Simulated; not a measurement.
# Al2O3 (R-3c): Se_O, q = 0, part 2 of 2

How does the lattice of Al2O3 (R-3c) respond to Se_O at charge 0, and which states lie at the filling edge? The model is a cell of 80 host atoms with 1 O taken out and 1 Se put in.

Plane-wave PAW DFT, PBEsol; relaxation and single points of a defect supercell.

So far: Set-up; Geometry, PBEsol.

### 3. Levels and charges at this geometry

Level of this step: plane-wave PAW DFT, PBEsol; single point of a neutral defect supercell on the structure relaxed with PBEsol; PAW set soft_1.

The relaxed structure is kept and the sampling changed to a 2×2×2 shifted mesh. This run also reports how far each state near the gap is spread.

The sampling is now a 2×2×2 shifted mesh.

The input, q0.point/input.yaml:

```yaml
crystal:
  checkpoint: "../q0.relax.run"
  host: checkpoint
basis:
  ecutwfc: 420
  xc_grid: 2
hamiltonian:
  xc: pbesol
  pseudopotentials: { kind: paw, paw: { folder: soft_1 }, xc_functional: pbe }
kpoints:
  mp_grid: { grid: [2, 2, 2], shift: [0.5, 0.5, 0.5] }
scf:
  occupations: { method: fermi_dirac, width: 0.01 }
  max_iter: 60
output:
  forces: true
  eigenvalues: true
  charged_corrections:
    epsilon: [3.29, 3.29, 3.26]
    static_epsilon: [9.66, 9.66, 11.75]
    defect_position: [0.625, 0.277916, 0.472084]
  eigenstates: { localisation: true }
  populations: true
  band_densities: [{ bands: [v1, v1] }, { bands: [c1, c1] }]
  write_density: true
  write_potential: true
  volumetric_format: npy
checkpoint:
  read: "../q0.relax.run"
  write: "../q0.point.run"
  compress: false
  write_wavefunctions: false
  write_every: 100000
```

Command:

```bash
$ dft run input.yaml --threads 4 --pin off --max-ram 7536MiB --backend cpu --events-out ev --progress --plain --runs-dir out
```

Numbers of over 12 decimals in the logs are rounded to 6 here.

Output:

```text
[...]
crystal.checkpoint: the structure is that of <dir>, a `relax` run, at its step 6: its result, under pbesol at a charge of 0 e; 80 atoms read, 0 with a starting moment; crystal.structure_sha256 for this input is
[...]
Crystal: 80 atoms, lattice volume = 684.717 Å³
Basis set: ecut = 420 eV, 13355 PW (Γ), exchange–correlation on 144×144×144 points (8 copies of the dense FFT grid, shifted against one another)
Bands: 277, of which v1, the nominal top of the filled ones, is band 197 counted from 1 (196 counted from 0)
Symmetry: 1 space group operations
[...]
k-points: 4 of 8 (time reversal used)
[...]
SCF iter   6: F=-48688.057552 eV  HF=-48688.057552 eV  |F-HF|=3.09e-9  |Δ(HF+E_count)|=   2.76e-8  Δρ=1.20e-6  dr2=7.92e-9  ethr=2.54e-11  ⟨swp⟩=15.8  Hψ=8130  notcnv=0
SCF 1 converged in 6 iterations: F = -48688.057552 eV  dr2 = 7.92e-9
[...]
SCF converged after 6 iterations
Free energy (F): -48688.057552 eV
[...]
Internal energy: -48688.057552 eV  (E = F + TS)
E sigma→0 (E₀):  -48688.057552 eV
Fermi energy:    11.832850 eV
[...]
--- Forces (eV/Å), atoms counted from 1 ---
  atom   1  Al     0.00303098    -0.00092928     0.00214865
  atom   2  Al    -0.01373169     0.00405093    -0.01721991
  [... 13 atoms left out ...]
  atom  16  O      0.01374881     0.01680597     0.01090502
  [... 1 atom left out ...]
  atom  18  O     -0.00738784     0.00985492     0.00377188
  [... 22 atoms left out ...]
  atom  41  Al     0.00321318     0.01373837     0.01656008
  [... 3 atoms left out ...]
  atom  45  O      0.00025275    -0.00293464     0.00981409
  [... 3 atoms left out ...]
  atom  49  Se    -0.00063294     0.00344347     0.00050618
  [... 3 atoms left out ...]
  atom  53  Al     0.00783255    -0.01536905    -0.01762219
  atom  54  Al     0.00796756    -0.01428181     0.01168259
  [... 3 atoms left out ...]
  atom  58  O     -0.00555252     0.01259798    -0.00433837
  [... 21 atoms left out ...]
  atom  80  O     -0.02129597    -0.00158053    -0.00754086
  max |Σ_I F_I| component: 2.39e-6 eV/Å
--- Band table (eV) ---
[...]
[... further k-points left out ...]
--- Löwdin populations: 80 sites ---
  site symbol       q [e]
     0     Al      1.7404
     1     Al      1.8737
  [... 13 atoms left out ...]
    15      O      6.7802
  [... 1 atom left out ...]
    17      O      6.7800
  [... 22 atoms left out ...]
    40     Al      1.8737
  [... 3 atoms left out ...]
    44      O      6.7735
  [... 3 atoms left out ...]
    48     Se     16.1720
  [... 3 atoms left out ...]
    52     Al      1.8431
    53     Al      1.8430
  [... 3 atoms left out ...]
    57      O      6.7800
  [... 21 atoms left out ...]
    79      O      6.7802
  spilling = 0.007812 (of n_electrons = 394.000000)
--- Band densities, each state counted as filled ---
  window                                       electrons  max residual (eV)  cut levels
  bands: [v1, v1]                               2.000000             2.0e-9           0
  bands: [c1, c1]                               2.000000             5.2e-5           0
```

Run time: 71 s. Hardware: 4 threads of Arm Neoverse V1, shared host; peak memory 3.7 GiB; 4.3 min of CPU time.

In the SCF lines HF is the Harris–Foulkes energy and dr2 the Hartree energy of the density residual, in eV; the loop may stop once dr2 is under the threshold and the program's other checks hold. Hψ counts applications of the Hamiltonian.

Under PBEsol at a 2×2×2 shifted mesh the largest force component on this structure is 0.02 eV/Å.

From eigenstates.tsv, first k-point; energies on the run's zero. The participation number counts the atoms that a state is spread over, of 80; bands count from 0.

```
spin  band  energy (eV)  occupation  participation  largest share on  share
both   191        7.600        2.00           27.8               O16   0.09
both   192        7.651        2.00           41.3               O66   0.04
both   193        7.700        2.00           40.9               O16   0.06
both   194        8.601        2.00            7.9              Se49   0.31
both   195        9.045        2.00            6.3              Se49   0.36
both   196        9.444        2.00            4.0              Se49   0.48
both   197       14.216        0.00           78.5               O38   0.02
both   198       15.644        0.00           76.9               O38   0.02
both   199       16.189        0.00           19.0              Se49   0.12
both   200       16.376        0.00           30.2              Se49   0.10
both   201       16.526        0.00           54.9              Se49   0.05
```

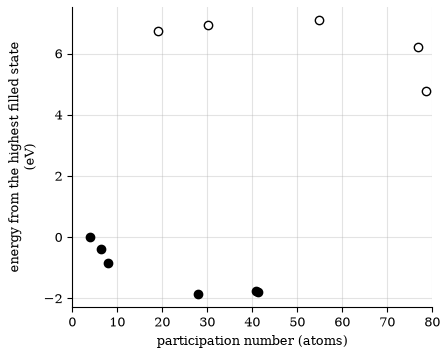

States next to the filling edge at the first k-point: energy against spread. Filled marks are occupied, open marks empty.

Under PBEsol at the first k-point of a 2×2×2 shifted mesh, the highest filled state is spread over 4 of 80 atoms, and the lowest empty one, 4.77 eV above it, is spread over 79 of 80 atoms.

Löwdin populations of the atoms near the centre, and their excess over far atoms of the same element, which can also hold differences between inequivalent host sites (the log counts sites from 0):

```
atom  distance from the centre (Å)  electrons  excess
Se49                          0.16     16.172       -
Al53                          2.13      1.843   0.100
Al54                          2.13      1.843   0.099
 Al2                          2.22      1.874   0.130
Al41                          2.22      1.874   0.130
 O80                          2.60      6.780   0.005
 O16                          2.60      6.780   0.005
 O18                          2.72      6.780   0.005
```

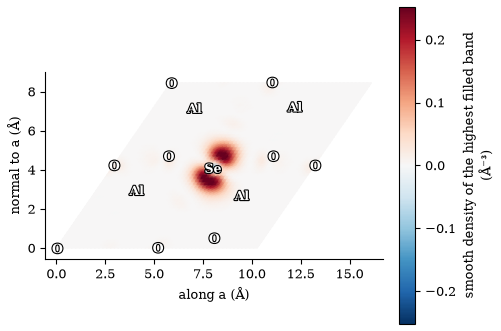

Smooth density of the highest filled band in the ac plane at fractional y = 0.278, through the centre, with atoms of Al and O and Se within 0.45 Å of it.

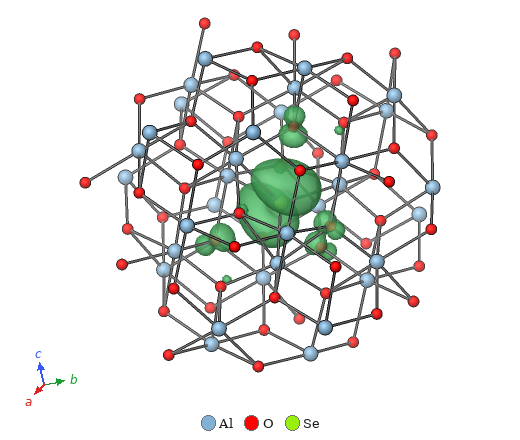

Surfaces of smooth density of the highest filled band = ±0.079 Å⁻³, which hold about 50 % of the integral of its size. The two colours are the two signs. Atoms within 5.5 Å of the centre are drawn.

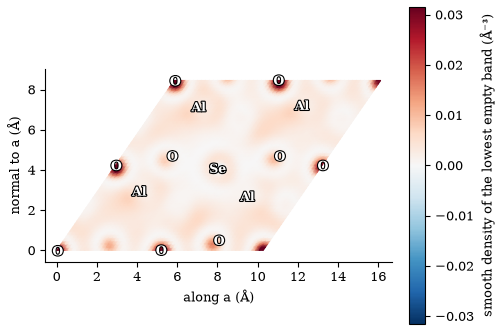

Smooth density of the lowest empty band in the ac plane at fractional y = 0.278, through the centre, with atoms of Al and O and Se within 0.45 Å of it.

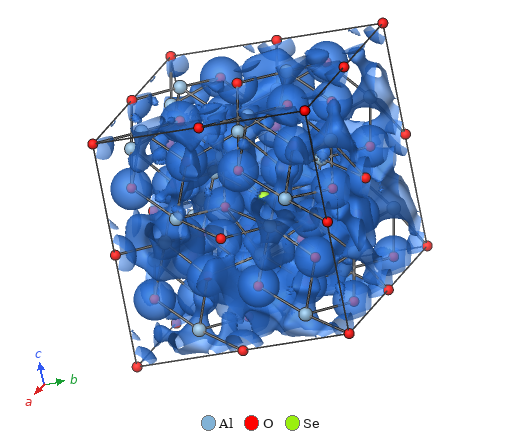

Surfaces of smooth density of the lowest empty band = ±0.0037 Å⁻³, which hold about 50 % of the integral of its size. The two colours are the two signs. Bonds to atoms that aren't drawn are left out.

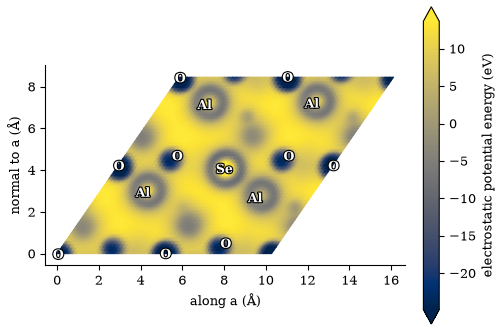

Electrostatic potential energy in the ac plane at fractional y = 0.278, through the centre, with atoms of Al and O and Se within 0.45 Å of it. With pseudopotentials it is smooth inside the atoms' cores, unlike the true potential.

### 4. Outcome

```json
{"charge": "0", "total moment": "none, the run has no spin polarisation", "energy gained in the first finished relaxation of this state as set up": "8.07 eV, from the randomly displaced start", "largest displacement from the ideal sites": "0.36 Å", "neighbours of Se49": "Al 2.15, Al 2.15, Al 2.25, Al 2.25, O 2.73, O 2.73, O 2.75, O 2.75, O 2.76, O 2.76 Å", "move of Se49 off its site": "0.16 Å", "highest filled state at the first k-point": "spread over 4 of 80 atoms", "lowest empty state at the first k-point": "4.77 eV above it, spread over 79 of 80 atoms"}
```

In words: At charge 0 the cell relaxes by 8.07 eV from its start (a figure that depends in part on that start) in its first finished relaxation; after the last one (PBEsol) atoms stand up to 0.36 Å from the ideal sites; at the first k-point the highest filled state is spread over 4 of 80 atoms and the lowest empty one lies 4.77 eV above it. place-levels (PBEsol) holds charge 0 at 0 μB, and puts (+1/0) at 1.45 eV and (0/−1) at 6.06 eV (with band filling) above the valence top, with a gap of 6.04 eV. The energy fell by 8.070 eV from the randomly displaced start; against the sites as typed, Al41 ends farthest off, by 0.36 Å, once the mean shift is taken out. Limits: PBEsol makes the gap too small and tends to spread out bound carriers.

[Logs are printed without paths, hosts, clocks, repeated set-up lines and the standing remarks that a program may print on its own settings, such as how far it seeks lower states.]

[Hosts, paths, dates, database ids (printed as entryN), source tags and the programs' standing remarks are cut or masked in the printed files.]

[A defect's name tells the site on which it was built; relaxed atoms can leave that site.]

[For some hosts the program warned that the k-mesh of the response run may be too coarse for force constants and the static dielectric constant; such warnings are not shown here.]
